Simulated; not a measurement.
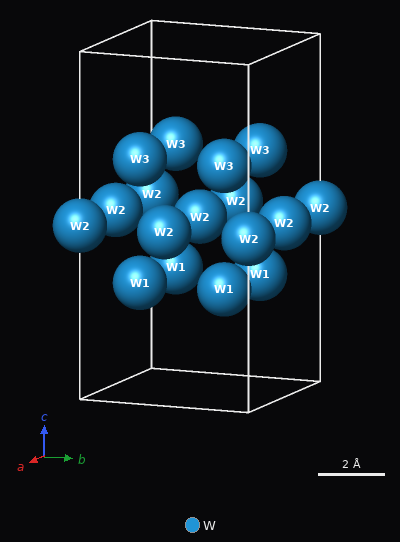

**Figure 1.** The input geometry (spheres-only view of the 2 × 2 repeat of the cell, with the vacuum cut short, seen slightly off an axis; atoms are numbered from 1 in the order of the input). An atom can appear more than once, as a periodic image.

# Single-point calculation, with input and output: W

- system: W (slab, 3 atoms in the cell)
- method: DFT, LDA, plane waves, PAW, PAW set soft_1, no spin polarisation

The structure derives from an entry of the Crystallography Open Database. Some settings of this run were made unusual or wrong on purpose. Figures and captions count atoms from 1; the log counts them from 0 in places.

## The input
```yaml
crystal:
  lattice:
    - [2.8093052381, 0.0, 0.0]
    - [0.0, 2.8093052381, 0.0]
    - [0.0, 0.0, 19.3572602846]
  atoms:
    - { symbol: W, position: [0.5, 0.5, 0.2066408129] }
    - { symbol: W, position: [0.0, 0.0, 0.3062710168] }
    - { symbol: W, position: [0.5, 0.5, 0.405907663] }
basis:
  ecutwfc: 420
kpoints:
  mp_grid: { grid: [9, 9, 1] }
hamiltonian:
  xc: lda
  pseudopotentials: { kind: paw, paw: { folder: soft_1 } }
scf:
  occupations: { method: fixed }
  max_iter: 50
output:
  forces: true
  eigenvalues: true
efield:
  axis: 3
  dipole_correction: true
  ramp_width: 0.04
```

Command:
```bash
dft run input.yaml --threads 1 --pin off --max-ram 3072MiB --backend cpu --events-out ev --progress --plain --runs-dir out
```

## Log
```
Warning: [file] the record states the generating functional pbe (its physics header spells it `PBE`), which answers neither for hamiltonian.xc's functional nor for the lda family's — results may be inconsistent (PPs are generated against a specific XC)
Engine: dft, aarch64-unknown-linux-gnu
Pseudopotentials: kind: paw
Pseudopotential: W, paw, valence charge 14, recommended cutoff 420 eV (normal), [file]
Functional definition: SPW92
  exchange = slater_x
  correlation = pw_c
Crystal: 3 atoms, lattice volume = 152.771 Å³
Basis set: ecut = 420 eV, 2997 PW (Γ)
Bands: 26, of which v1, the nominal top of the filled ones, is band 21 counted from 1 (20 counted from 0)
Symmetry: 8 space group operations
Space group: P4mm (ITA 99), of the structure as read, at distance tolerance 5.3e-5 Å
k-points: 15 of 81
Non-local potential: W, projectors of the file, l = 0: 3, l = 1: 2, l = 2: 2, l = 3: 1
PAW form: soft (Blöchl's): semilocal exchange-correlation on the pseudo side does not see the compensation charge
PAW frozen core: W, regenerated for the run's functional, and the local potential with it (the file was generated under x = pbe(κ = 0.804, μ = 0.2195149727645171), c = pbe(β = 0.06672455060314922))
PAW one-centre angular grid: W, 590 points (default); XC on 64 Gauss nodes
Initial density: superposition of atomic densities (neutral atoms: chi_scale 0, normalization atom)
Initial wavefunctions: pseudopotential atomic-orbital guess
Functional: x = slater, c = lda
SCF iter   1: F=—  HF=-30388.381097 eV  |F-HF|=—  |Δ(HF+E_count)|=         —  Δρ=4.32e-2  dr2=2.11e1  ethr=3.10e-3  p=-0.000 e·Å  D=-3.46e-7 V/Å  ΔV_dip=0.00 eV  dr2_dipole=2.71e-7  V_vac-E_F(+/−)=5.01/5.01 eV  ⟨swp⟩=6.5  Hψ=1837  notcnv=0  defer=39
efield: sawtooth ramp at fractional position 0.7863 (placed from the atoms, in the widest stretch of the axis that holds none; the zero of the levels goes with the place), width 0.0400; the density the first Hamiltonian is built on has a dipole p = -0.000 e·Å; the dipole correction subtracts the counter field D = -3.46e-7 V/Å, which shifts the + side's vacuum level by +0.00 eV against the − side's; the planar-averaged density in the ramp window peaks in size at 8.2e-7 e/Å³
preconditioner: auto → none  [insulator: Δε(μ)=0.009 eV  Ē_g=4.891 eV  n_scr=12 (ndim 8)  ℏωp=12.7 eV  f_vac=0.579  ε∞_Penn≈7.8]
SCF iter   2: F=—  HF=-30426.366782 eV  |F-HF|=—  |Δ(HF+E_count)|=    3.80e1  Δρ=1.49e-1  dr2=5.15e2  ethr=3.10e-3  p=0.000 e·Å  D=4.00e-4 V/Å  ΔV_dip=-0.01 eV  dr2_dipole=5.67e-3  V_vac-E_F(+/−)=-4.05/-4.05 eV  ⟨swp⟩=4.7  Hψ=1205  notcnv=0  defer=32  κ⁻¹=1.0e0(r=1)
density mixer auto → broyden: gapped, with few screened modes (density of states about μ 1.59 of a free-electron gas's, 12 screened modes)
SCF iter   3: F=—  HF=-30386.477774 eV  |F-HF|=—  |Δ(HF+E_count)|=    3.99e1  Δρ=2.32e-2  dr2=3.99e0  ethr=3.10e-3  p=-0.008 e·Å  D=-9.08e-3 V/Å  ΔV_dip=0.18 eV  dr2_dipole=7.48e-1  V_vac-E_F(+/−)=7.47/7.31 eV  ⟨swp⟩=5.0  Hψ=1213  notcnv=0  defer=38  κ⁻¹=3.1e-3(r=2)
SCF iter   4: F=—  HF=-30389.593549 eV  |F-HF|=—  |Δ(HF+E_count)|=    3.12e0  Δρ=7.15e-2  dr2=1.63e2  ethr=3.10e-3  p=0.137 e·Å  D=1.62e-1 V/Å  ΔV_dip=-3.15 eV  dr2_dipole=6.03e1  V_vac-E_F(+/−)=5.29/8.45 eV  ⟨swp⟩=3.1  Hψ=708  notcnv=0  defer=40  κ⁻¹=1.5e-3(r=3)
SCF iter   5: F=—  HF=-30386.114725 eV  |F-HF|=—  |Δ(HF+E_count)|=    3.48e0  Δρ=1.33e-2  dr2=2.58e0  ethr=3.10e-3  p=-0.015 e·Å  D=-1.72e-2 V/Å  ΔV_dip=0.33 eV  dr2_dipole=7.54e-1  V_vac-E_F(+/−)=5.81/5.49 eV  ⟨swp⟩=3.0  Hψ=715  notcnv=0  defer=39  κ⁻¹=2.6e-4(r=4)
SCF iter   6: F=—  HF=-30386.051250 eV  |F-HF|=—  |Δ(HF+E_count)|=   6.35e-2  Δρ=1.20e-2  dr2=2.34e0  ethr=3.10e-3  p=0.005 e·Å  D=6.05e-3 V/Å  ΔV_dip=-0.12 eV  dr2_dipole=7.61e-1  V_vac-E_F(+/−)=4.91/5.04 eV  ⟨swp⟩=1.2  Hψ=504  notcnv=0  defer=35  κ⁻¹=4.0e-5(r=5)
SCF iter   7: F=—  HF=-30386.023563 eV  |F-HF|=—  |Δ(HF+E_count)|=   2.77e-2  Δρ=1.11e-2  dr2=2.78e0  ethr=3.10e-3  p=0.003 e·Å  D=3.81e-3 V/Å  ΔV_dip=-0.07 eV  dr2_dipole=8.62e-1  V_vac-E_F(+/−)=4.10/4.18 eV  ⟨swp⟩=1.1  Hψ=377  notcnv=0  defer=25  κ⁻¹=3.3e-5(r=6)
SCF iter   8: F=—  HF=-30385.984018 eV  |F-HF|=—  |Δ(HF+E_count)|=   3.95e-2  Δρ=2.66e-3  dr2=1.79e-1  ethr=3.10e-3  p=-0.008 e·Å  D=-9.39e-3 V/Å  ΔV_dip=0.18 eV  dr2_dipole=7.12e-2  V_vac-E_F(+/−)=3.68/3.51 eV  ⟨swp⟩=1.1  Hψ=382  notcnv=0  defer=24  κ⁻¹=1.5e-5(r=7)
SCF iter   9: F=—  HF=-30385.978559 eV  |F-HF|=—  |Δ(HF+E_count)|=   5.46e-3  Δρ=2.31e-3  dr2=1.17e-1  ethr=4.25e-4  p=0.001 e·Å  D=1.57e-3 V/Å  ΔV_dip=-0.03 eV  dr2_dipole=3.97e-2  V_vac-E_F(+/−)=3.30/3.33 eV  ⟨swp⟩=1.6  Hψ=442  notcnv=0  defer=32  κ⁻¹=1.1e-6(r=8)
SCF iter  10: F=—  HF=-30385.978020 eV  |F-HF|=—  |Δ(HF+E_count)|=   5.39e-4  Δρ=1.98e-3  dr2=8.77e-2  ethr=2.79e-4  p=-0.000 e·Å  D=-3.36e-4 V/Å  ΔV_dip=0.01 eV  dr2_dipole=2.91e-2  V_vac-E_F(+/−)=3.06/3.05 eV  ⟨swp⟩=1.3  Hψ=381  notcnv=0  defer=32  κ⁻¹=8.9e-7(r=8)
SCF iter  11: F=—  HF=-30385.978065 eV  |F-HF|=—  |Δ(HF+E_count)|=   4.47e-5  Δρ=6.07e-4  dr2=7.93e-3  ethr=2.09e-4  p=0.000 e·Å  D=9.92e-5 V/Å  ΔV_dip=-0.00 eV  dr2_dipole=2.73e-3  V_vac-E_F(+/−)=2.76/2.76 eV  ⟨swp⟩=1.2  Hψ=398  notcnv=0  defer=33  κ⁻¹=3.0e-7(r=8)
SCF iter  12: F=—  HF=-30385.977915 eV  |F-HF|=—  |Δ(HF+E_count)|=   1.50e-4  Δρ=1.12e-4  dr2=1.68e-4  ethr=1.89e-5  p=-0.000 e·Å  D=-1.08e-4 V/Å  ΔV_dip=0.00 eV  dr2_dipole=5.08e-5  V_vac-E_F(+/−)=2.81/2.80 eV  ⟨swp⟩=1.6  Hψ=425  notcnv=0  defer=37  κ⁻¹=4.9e-8(r=8)
SCF iter  13: F=—  HF=-30385.977921 eV  |F-HF|=—  |Δ(HF+E_count)|=   6.31e-6  Δρ=2.19e-4  dr2=1.04e-3  ethr=4.01e-7  p=-0.000 e·Å  D=-7.31e-5 V/Å  ΔV_dip=0.00 eV  dr2_dipole=3.54e-4  V_vac-E_F(+/−)=2.81/2.81 eV  ⟨swp⟩=2.1  Hψ=499  notcnv=0  defer=36  κ⁻¹=7.3e-8(r=8)
SCF iter  14: F=—  HF=-30385.977917 eV  |F-HF|=—  |Δ(HF+E_count)|=   3.78e-6  Δρ=1.19e-4  dr2=3.17e-4  ethr=4.01e-7  p=-0.000 e·Å  D=-1.28e-5 V/Å  ΔV_dip=0.00 eV  dr2_dipole=1.06e-4  V_vac-E_F(+/−)=2.81/2.81 eV  ⟨swp⟩=1.0  Hψ=375  notcnv=0  defer=35  κ⁻¹=3.6e-8(r=8)
SCF iter  15: F=—  HF=-30385.977916 eV  |F-HF|=—  |Δ(HF+E_count)|=   1.82e-6  Δρ=1.09e-5  dr2=2.26e-6  ethr=4.01e-7  p=-0.000 e·Å  D=-7.73e-6 V/Å  ΔV_dip=0.00 eV  dr2_dipole=7.90e-7  V_vac-E_F(+/−)=2.81/2.81 eV  ⟨swp⟩=1.1  Hψ=378  notcnv=0  defer=34  κ⁻¹=2.4e-8(r=8)
SCF iter  16: F=—  HF=-30385.977911 eV  |F-HF|=—  |Δ(HF+E_count)|=   5.05e-6  Δρ=4.50e-6  dr2=2.29e-7  ethr=5.39e-9  p=-0.000 e·Å  D=-1.20e-5 V/Å  ΔV_dip=0.00 eV  dr2_dipole=6.99e-8  V_vac-E_F(+/−)=2.81/2.81 eV  ⟨swp⟩=1.8  Hψ=476  notcnv=0  defer=33  κ⁻¹=6.2e-9(r=8)
SCF iter  17: F=-30385.977911 eV  HF=-30385.977911 eV  |F-HF|=7.22e-9  |Δ(HF+E_count)|=   3.91e-9  Δρ=1.26e-6  dr2=8.77e-9  ethr=2.38e-10  p=-0.000 e·Å  D=-1.36e-5 V/Å  ΔV_dip=0.00 eV  dr2_dipole=4.33e-10  V_vac-E_F(+/−)=2.81/2.81 eV  ⟨swp⟩=13.6  Hψ=1853  notcnv=0
WARN: a fill by count may have filled part of one level: at k-index 0 the highest filled band, 3.258893 eV, and the lowest empty band, 3.258893 eV, stand 2.043e-14 eV apart, within the solve's uncertainty, 3.162e-4 eV. If they are one level, whatever splits it, however little, can move the result. A smearing (`scf.occupations.method` with a `width`) well over the split that the run's distortions make, where the deck can take one, can fill the level evenly. On an open shell (a free atom, a radical) an even fill, a smearing's or one that the run's symmetry operations hold, can lie tenths of an eV above a state that splits the level, and an energy difference taken against it is then off by as much. To look for that state on an open shell, re-run with `crystal.symmetry.detect: false`, without `crystal.symmetry.time_reversal: true` (on a non-collinear deck from a starting moment too), where the deck allows it, and compare the energies; that run can end on one of several states, or fail to converge. If the gap is true, a tighter SCF threshold (`scf.convergence.dr2_threshold`, or `saddle.dr2_threshold`, `phonons.dr2_threshold` by `fd` or `hamiltonian.hubbard.lr.dr2_threshold` where that key governs the SCF) lowers that uncertainty; where it stays it is the eigensolver's: a larger `scf.n_extra_bands` or, on support functions, `scf.eigensolver.kind: davidson` lowers it. See `scf.occupations.method`, Limitations, in the input reference
SCF 1 converged in 17 iterations: F = -30385.977911 eV  dr2 = 8.77e-9
  greatest PAW one-centre occupation: 0.999 electrons in one spin orbital (limit 2), on the W atom at site 1 (counted from 0), in its partial waves of l = 0
```

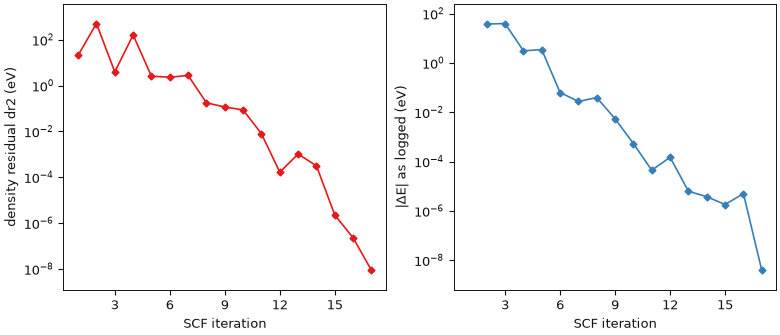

**Figure 2.** Convergence of the self-consistent field: density residual dr2 and size of the energy change against the SCF iteration. The residual falls unevenly and jumps up by a factor of two or more 3 times on the way down.

```
SCF converged after 17 iterations
Stability not checked: this state was not tested for a lower state beside it, because the mixer in use, unlike msr1, does not test its closes by its own steps (another_mixer; see scf.mixing.algorithm and scf.lower_state_search)
Free energy (F): -30385.977911 eV
Harris-Foulkes:  -30385.977911 eV  (|F-HF|=7.22e-9)
Internal energy: -30385.977911 eV  (E = F + TS)
E sigma→0 (E₀):  -30385.977911 eV
Fermi energy:    5.631349 eV
Dipole field:    D = 0.000018 V/Å  (p = 0.000016 e·Å, saw-weighted, corrected)
Work function:   Φ+ = 2.8090 eV   Φ− = 2.8093 eV
Levels:          The Fermi level and band energies are counted from a zero that moves with the ramp; work functions are not
--- Per-component energies (eV) ---
  E_band       = -1022.195274
  E_kinetic    = 1265.508146
  E_local      = -34430.274985  (includes V_loc(G=0)·N_el)
  E_nonlocal   = -56.332538
  E_hartree    = 16695.621151
  E_xc         = -793.203053
  E_vxc        = -688.785911  (∫ρ·V_xc dr)
  E_paw        = -24974.180769  (= ΣΔE_a)
  E_vpaw       = -503.542190  (= ΣTr[D̂ρ^β])
  E_aug_tail   = 0.000446  (compensation charges beyond the density's cutoff)
  E_efield     = 0.000000  (sawtooth field / dipole correction)
  E_vefield    = 0.000000  (∫n·V_field dr)
  E_ewald      = 11906.033943
  E_core_change = 0.849748  (= ΣΔE_core)
  E_smearing   = -0.000000  (= −TS)
  E_closure    = 0.000000  (closes the sum)
  Σ components = -30385.977911   (vs F -30385.977911, Δ=0.00e0)
--- Forces (eV/Å), atoms counted from 1 ---
  atom   1  W      0.00000000     0.00000000    -0.56473053
  atom   2  W      0.00000000     0.00000000     0.00081609
  atom   3  W     -0.00000000     0.00000000     0.56395652
  max |Σ_I F_I| component: 4.21e-5 eV/Å
--- Band table (eV; the first three rows and the last of 15) ---
  k-point 0: bands = ["-70.2341", "-70.1386", "-70.0811", "-34.9266", "-34.4628", "-34.2371", "-34.2371", "-33.9526", "-33.9526", "-33.9502", "-33.8052", "-33.8052", "-4.8607", "-2.3880", "-2.0587", "-1.1268", "0.5344", "2.1732", "2.6685", "3.0617", "3.2589", "3.2589", "5.3235", "5.3863", "5.3863", "5.6966"]
  k-point 1: bands = ["-70.2248", "-70.1335", "-70.0803", "-34.9036", "-34.5369", "-34.2446", "-34.2183", "-34.1107", "-33.9451", "-33.8893", "-33.8839", "-33.8094", "-4.5090", "-2.1026", "-1.7578", "-0.8487", "0.7175", "2.3085", "2.4433", "2.8960", "3.3171", "3.5144", "4.8234", "4.8618", "4.8931", "6.1782"]
  k-point 2: bands = ["-70.1995", "-70.1206", "-70.0796", "-34.8591", "-34.7273", "-34.3144", "-34.3024", "-34.1671", "-34.0509", "-33.9261", "-33.8943", "-33.8235", "-3.6009", "-1.6171", "-1.1812", "0.0154", "1.4095", "2.2041", "2.2093", "3.0582", "3.3938", "3.4333", "4.0378", "4.2197", "4.8984", "5.8745"]
  k-point 14: bands = ["-70.0913", "-70.0551", "-70.0550", "-34.9626", "-34.9607", "-34.5980", "-34.5582", "-34.3755", "-34.3034", "-34.3021", "-34.2495", "-34.2435", "-1.7779", "-1.3724", "-0.6476", "-0.6328", "-0.0002", "1.7663", "1.8747", "4.5727", "5.6313", "5.6931", "6.7131", "7.0079", "7.1991", "7.6432"]
```

## What the run reported

- outcome: converged
- electrons treated: 42
- free energy: −30385.9779 eV
- Fermi energy: 5.631 eV
- gap on the k-point mesh: none (metallic)
- largest force (length of the vector): 0.565 eV/Å
- hardware: 1 thread of Arm Neoverse V2, 24 GiB of memory available, shared host
- wall time: 8.3 s
- peak memory: 0.31 GiB

The input was spoiled on purpose: fixed occupations whatever the gap (`scf.occupations`). Fixed occupations are valid only where a gap stays open. The run converged all the same; its numbers are those of the faulty input and shouldn't be used. Notes on the run: filled and empty bands overlap; the PAW datasets were made with another functional.
